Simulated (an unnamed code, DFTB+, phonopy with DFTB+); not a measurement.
# CsH (Fm-3m): a ladder of cost for phonons

Wanted: phonons of CsH (Fm-3m) from tight binding beside DFT, with their cost.

Method: DFT PBEsol, scalar-relativistic, plane waves, PAW (first level), in the unnamed code.

The database entry behind the starting cell differs from later determinations by our own check (0.1 to 0.3 % short, probably kX units), so it need not match the best structure at ambient conditions.

### 1. The structure

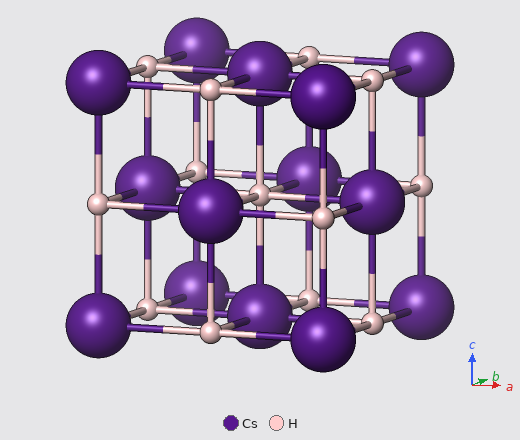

Start, viewed slightly off an axis; caesium purple, hydrogen pink. This picture shows the conventional cell, with its axes. Some periodic images of atoms are drawn too.

### 2. A probe with smearing

A cheap run with smearing and empty bands tells whether the crystal has a gap, which sets the smearing width and the k meshes later on.

input.yaml

```yaml
crystal:
  lattice:
    - [-3.188, 0.0, 3.188]
    - [0.0, 3.188, 3.188]
    - [-3.188, 3.188, 0.0]
  atoms:
    - { symbol: Cs, position: [0.0, 0.0, 0.0] }
    - { symbol: H, position: [0.5, 0.5, 0.5] }
kpoints:
  mp_grid: { grid: [6, 6, 6] }
hamiltonian:
  xc: pbesol
scf:
  occupations: { method: gaussian, width: 0.1 }
output:
  forces: true
  stress: true
  eigenvalues: true
```

The run is started by

```console
> dft run input.yaml --threads 2 --pin off --max-ram 5120MiB --backend cpu --events-out ev --progress --plain --runs-dir out
```

Numbers of over 12 decimals in the logs are rounded to 6 here.

The program printed:

```text
Engine: dft, x86_64-unknown-linux-gnu
Pseudopotentials: kind: paw
Pseudopotential: Cs, paw, valence charge 9, recommended cutoff 420 eV (normal), Cs.paw
Pseudopotential: H, paw, valence charge 1, recommended cutoff 420 eV (normal), H.paw
Functional definition: PBEsol
  exchange = pbesol_x
  correlation = pbesol_c
Crystal: 2 atoms, lattice volume = 64.801 Å³
Basis set: ecut = 420 eV, 1243 PW (Γ), exchange–correlation on 64×64×64 points (8 copies of the dense FFT grid, shifted against one another)
Bands: 9, of which v1, the nominal top of the filled ones, is band 5 counted from 1 (4 counted from 0)
Symmetry: 48 space group operations
Space group: Fm-3m (ITA 225), of the structure as read, at distance tolerance 4.0e-5 Å
k-points: 16 of 216
Non-local potential: Cs, projectors of the file, l = 0: 3, l = 1: 2, l = 2: 2, l = 3: 2
Non-local potential: H, projectors of the file, l = 0: 2, l = 1: 1
[...]
E_core_change = 0.144160  (= ΣΔE_core)
  E_smearing   = -0.000000  (= −TS)
  E_closure    = -0.000000  (closes the sum)
  Σ components = -5601.793487   (vs F -5601.793487, Δ=0.00e0)
--- Forces (eV/Å), atoms counted from 1 ---
  atom   1  Cs     0.00000000     0.00000000     0.00000000
  atom   2  H     -0.00000000    -0.00000000     0.00000000
  max |Σ_I F_I| component: 3.33e-31 eV/Å
--- Stress (GPa, compression-positive) ---
       -0.522661      -0.000000      -0.000000
       -0.000000      -0.522661       0.000000
        0.000000       0.000000      -0.522661
  P = ⅓ Tr σ = -0.5227 GPa (-5.227 kbar)
--- Band table (eV; the first three rows and the last of 16) ---
  k-point 0: bands = ["-18.2119", "-4.6491", "-4.6491", "-4.6491", "1.4557", "8.3717", "8.3717", "8.3717", "9.0464"]
  k-point 1: bands = ["-18.1926", "-4.8882", "-4.6731", "-4.6731", "1.8692", "7.4919", "8.5090", "8.5090", "8.8395"]
  k-point 2: bands = ["-18.1535", "-5.3086", "-4.7202", "-4.7202", "2.7191", "6.0755", "8.1550", "8.1550", "9.3934"]
  k-point 15: bands = ["-18.1086", "-5.2668", "-5.0434", "-4.9577", "2.3762", "6.7782", "7.9357", "8.7304", "11.4836"]
[key lines of the parts left out:]
SCF converged after 6 iterations
Free energy (F): -5601.793487 eV
Fermi energy:    4.305878 eV
```

Wall time 0.26 s (2 threads of AMD EPYC 9R45, shared host); peak memory 0.35 GiB; 0.4 s of CPU time.

Worked out from the results:

```
pressure          : -0.5227 GPa
gap on the k-mesh : 2.146 eV
volume per atom   : 32.40 Å³
```

A gap of 2.1 eV opens on this mesh, so the crystal is taken as an insulator; the start stands at -0.52 GPa.

### 3. Relaxation

Harmonic phonons need atoms free of forces, and the cell at zero pressure is wanted, so the reference level first brings cell and atoms to rest.

input.yaml, the sections that differ from step 2:

```yaml
scf:
  occupations: { method: gaussian, width: 0.02 }
relax:
  adjacent_minimum: "off"
  f_tol: 0.005
  max_steps: 80
  cell: { stress_tol: 0.05 }
# crystal, kpoints, hamiltonian, output: as in step 2
```

The program printed:

```text
[...]
Crystal: 2 atoms, lattice volume = 64.801 Å³
Basis set: ecut = 420 eV, 1243 PW (Γ), exchange–correlation on 64×64×64 points (8 copies of the dense FFT grid, shifted against one another)
Bands: 9, of which v1, the nominal top of the filled ones, is band 5 counted from 1 (4 counted from 0)
Symmetry: 48 space group operations
[...]
k-points: 16 of 216
[...]
SCF iter   1: F=—  HF=-5601.797593 eV  |F-HF|=—  |Δ(HF+E_count)|=         —  Δρ=4.34e-3  dr2=1.27e-2  ethr=1.77e-3  ⟨swp⟩=6.6  Hψ=1218  notcnv=0
[...]
SCF iter   6: F=-5601.793487 eV  HF=-5601.793487 eV  |F-HF|=3.58e-10  |Δ(HF+E_count)|=   7.94e-9  Δρ=7.04e-7  dr2=2.80e-10  ethr=2.06e-10  ⟨swp⟩=2.6  Hψ=510  notcnv=0
SCF 1 converged in 6 iterations: F = -5601.793487 eV  dr2 = 2.80e-10
[...]
relax step   1: F+E_penalty+E_count = -5601.79348713 eV  Δ(F+E_penalty+E_count) = +0.000e0 eV  max|allowed force component| = 5.701e-31 eV/Å  Δτ_max = 0.0000 Å  P = -0.523 GPa  Ω = 64.801 Å³  (6 SCF iters, dr2 threshold 1.00e-7 eV, accepted)
[...]
relax step   2: F+E_penalty+E_count = -5601.79800671 eV  Δ(F+E_penalty+E_count) = -4.520e-3 eV  max|allowed force component| = 1.726e-31 eV/Å  Δτ_max = 0.0000 Å  P = -0.300 GPa  Ω = 63.145 Å³  energy of the carried Pulay correction = +2.449e-4 eV  (4 SCF iters, dr2 threshold 2.00e-7 eV, accepted)
[...]
relax step   4: F+E_penalty+E_count = -5601.79971031 eV  Δ(F+E_penalty+E_count) = +4.686e-4 eV  max|allowed force component| = 3.509e-30 eV/Å  Δτ_max = 0.0000 Å  P = +0.019 GPa  Ω = 61.050 Å³  stress off target by 1.90e-2 GPa  SCF on the basis re-selected at this cell (its energy is not comparable with the rows above)  (5 SCF iters)
basis re-selected at this cell: Δ(F+E_penalty+E_count) = +4.686e-4 eV, ΔP = -0.006 GPa vs the last step (what re-selecting the basis moved, of the pressure what is left beyond the Pulay correction that the steps carried, after the strain that the cell walked since its last selection, with what the two solves' SCF thresholds leave and, on support functions, any second-order correction that the steps lacked; it is no measure of the basis error at this ecutwfc). The dense FFT grid was sized anew with the basis: this SCF ran on 30×30×30 points, the steps before it on 32×32×32, so part of this shift can come from that change (see relax.cell in the input reference). [rest of the remark cut]
SCF converged after 5 iterations
Free energy (F): -5601.799710 eV
[...]
Internal energy: -5601.799710 eV  (E = F + TS)
E sigma→0 (E₀):  -5601.799710 eV
Fermi energy:    4.750403 eV
[...]
--- Stress (GPa, compression-positive) ---
        0.018969       0.000000       0.000000
        0.000000       0.018969      -0.000000
        0.000000      -0.000000       0.018969
  P = ⅓ Tr σ = 0.0190 GPa (0.190 kbar)
--- Band table (eV; the first three rows and the last of 16) ---
[...]
--- Relaxed structure (3 steps of the walk, 3 accepted, 1 SCFs on fresh bases) ---
  F+E_penalty+E_count = -5601.79971031 eV   max|allowed force component| = 3.509e-30 eV/Å   (the final SCF, on the basis selected at the relaxed cell)
  cell:  # Å, volume = 61.0498 Å³
    - [-3.125250, 0, 3.125250]
    - [0, 3.125250, 3.125250]
    - [-3.125250, 3.125250, 0]
  atoms:
    - { symbol: Cs, position: [0, 0, 0] }
    - { symbol: H, position: [0.500000, 0.500000, 0.500000] }
```

Run time: 0.84 s. Hardware: 2 threads; peak memory 0.38 GiB.

Relaxation path:

| step | energy less that of the first step (eV) | largest force component (eV/Å) | pressure (GPa) | volume (Å³) |
| --- | --- | --- | --- | --- |
| 1 | 0.0000 | 0.0000 | -0.52 | 64.80 |
| 2 | -0.0045 | 0.0000 | -0.30 | 63.15 |
| 3 | -0.0067 | 0.0000 | 0.02 | 61.05 |
| 4* | -0.0062 | 0.0000 | 0.02 | 61.05 |

Relaxation steps marked * repeat the geometry before them on a plane-wave basis chosen anew for their cell, so energy and pressure can jump there.

The run keeps the 48 symmetry operations that it works with, so distortions that break them were not tested.

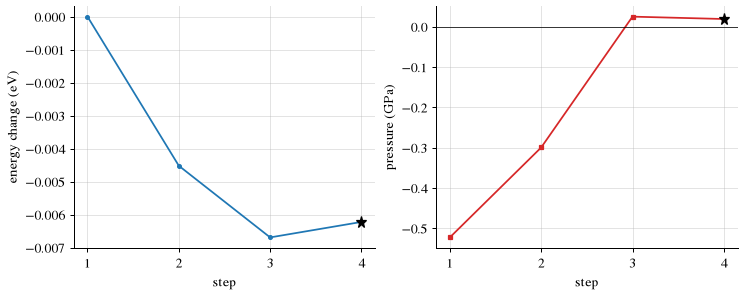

Energy and pressure along the relaxation. Stars mark steps on a basis chosen anew.

| conventional cell, symmetrised | before | after | change |
| --- | --- | --- | --- |
| a (Å) | 6.376 | 6.250 | -2.0 % |
| b (Å) | 6.376 | 6.250 | -2.0 % |
| c (Å) | 6.376 | 6.250 | -2.0 % |
| volume (Å³/atom) | 32.40 | 30.52 | -5.8 % |

The relaxed structure:

```xyz
2
Lattice="-3.1252 0.0000 3.1252 0.0000 3.1252 3.1252 -3.1252 3.1252 0.0000" Properties=species:S:1:pos:R:3 pbc="T T T"
Cs    0.0000    0.0000    0.0000
H    -3.1252    3.1252    3.1252
```

Numbers from this step:

- pressure: 0.01897 GPa
- gap on the k-mesh: 2.063 eV
- volume per atom: 30.52 Å³

### 4. Tight relaxation

Linear response wants forces and stress near zero, so the relaxation is tightened. Mesh or smearing change with it, which can move the cell a little.

input.yaml

```yaml
crystal:
  lattice:
    - [-3.1252498803, 0.0, 3.1252498803]
    - [0.0, 3.1252498803, 3.1252498803]
    - [-3.1252498803, 3.1252498803, 0.0]
  atoms:
    - { symbol: Cs, position: [0.0, 0.0, 0.0] }
    - { symbol: H, position: [0.5, 0.5, 0.5] }
kpoints:
  mp_grid: { grid: [8, 8, 8] }
hamiltonian:
  xc: pbesol
scf:
  occupations: { method: fixed }
output:
  forces: true
  stress: true
  eigenvalues: true
relax:
  adjacent_minimum: "off"
  f_tol: 0.001
  max_steps: 60
  cell: { stress_tol: 0.01 }
```

The program printed:

```text
[...]
Crystal: 2 atoms, lattice volume = 61.050 Å³
Basis set: ecut = 420 eV, 1243 PW (Γ), exchange–correlation on 60×60×60 points (8 copies of the dense FFT grid, shifted against one another)
Bands: 9, of which v1, the nominal top of the filled ones, is band 5 counted from 1 (4 counted from 0)
Symmetry: 48 space group operations
[...]
k-points: 29 of 512
[...]
SCF iter   1: F=—  HF=-5601.803596 eV  |F-HF|=—  |Δ(HF+E_count)|=         —  Δρ=4.46e-3  dr2=1.22e-2  ethr=1.77e-3  ⟨swp⟩=4.2  Hψ=1664  notcnv=0  defer=50
[...]
SCF iter   6: F=-5601.799756 eV  HF=-5601.799756 eV  |F-HF|=5.89e-10  |Δ(HF+E_count)|=   1.81e-8  Δρ=9.04e-7  dr2=5.32e-10  ethr=4.28e-10  ⟨swp⟩=6.0  Hψ=1748  notcnv=0
SCF 1 converged in 6 iterations: F = -5601.799756 eV  dr2 = 5.32e-10
[...]
relax step   1: F+E_penalty+E_count = -5601.79975573 eV  Δ(F+E_penalty+E_count) = +0.000e0 eV  max|allowed force component| = 7.745e-31 eV/Å  Δτ_max = 0.0000 Å  P = +0.018 GPa  Ω = 61.050 Å³  (6 SCF iters, dr2 threshold 1.00e-7 eV, accepted)
[...]
relax step   2: F+E_penalty+E_count = -5601.79975183 eV  Δ(F+E_penalty+E_count) = +3.901e-6 eV  max|allowed force component| = 3.349e-31 eV/Å  Δτ_max = 0.0000 Å  P = +0.009 GPa  Ω = 61.103 Å³  energy of the carried Pulay correction = -8.478e-6 eV  (4 SCF iters, dr2 threshold 8.25e-10 eV, accepted)
[...]
relax step   3: F+E_penalty+E_count = -5601.79976268 eV  Δ(F+E_penalty+E_count) = -1.085e-5 eV  max|allowed force component| = 1.952e-31 eV/Å  Δτ_max = 0.0000 Å  P = +0.009 GPa  Ω = 61.103 Å³  stress off target by 9.27e-3 GPa  SCF on the basis re-selected at this cell (its energy is not comparable with the rows above)  (6 SCF iters)
basis re-selected at this cell: Δ(F+E_penalty+E_count) = -1.085e-5 eV, ΔP = +0.000 GPa vs the last step (what re-selecting the basis moved, of the pressure what is left beyond the Pulay correction that the steps carried, after the strain that the cell walked since its last selection, with what the two solves' SCF thresholds leave and, on support functions, any second-order correction that the steps lacked; it is no m [...]
SCF converged after 6 iterations
Free energy (F): -5601.799763 eV
[...]
Internal energy: -5601.799763 eV  (E = F + TS)
E sigma→0 (E₀):  -5601.799763 eV
Fermi energy:    3.711364 eV
[...]
--- Stress (GPa, compression-positive) ---
        0.009271       0.000000      -0.000000
        0.000000       0.009271      -0.000000
       -0.000000      -0.000000       0.009271
  P = ⅓ Tr σ = 0.0093 GPa (0.093 kbar)
--- Band table (eV; the first three rows and the last of 29) ---
[...]
--- Relaxed structure (2 steps of the walk, 2 accepted, 1 SCFs on fresh bases) ---
[...]
cell:  # Å, volume = 61.1034 Å³
    - [-3.126165, 0, 3.126165]
    - [0, 3.126165, 3.126165]
    - [-3.126165, 3.126165, 0]
  atoms:
    - { symbol: Cs, position: [0, 0, 0] }
    - { symbol: H, position: [0.5, 0.5, 0.5] }
```

The job ended after 0.86 s (2 threads; peak memory 0.38 GiB).

Little changed from the start: no atom moved by 0.005 Å and no cell edge by 0.1 %.

Worked out from the results:

```
pressure          : 0.009271 GPa
gap on the k-mesh : 2.064 eV
volume per atom   : 30.55 Å³
```

The pressure is down to 0.009 GPa, small enough for phonons.

(Continued in part 2 of 3.)

[Host names and launcher messages were left out of these logs when they were recorded.]

[Logs are printed without paths, hosts, clocks, repeated set-up lines and the standing remarks that a program may print on its own settings, such as how far it seeks lower states.]

[Hosts, paths, dates, database ids (printed as entryN), source tags and the programs' standing remarks are cut or masked in the printed files.]
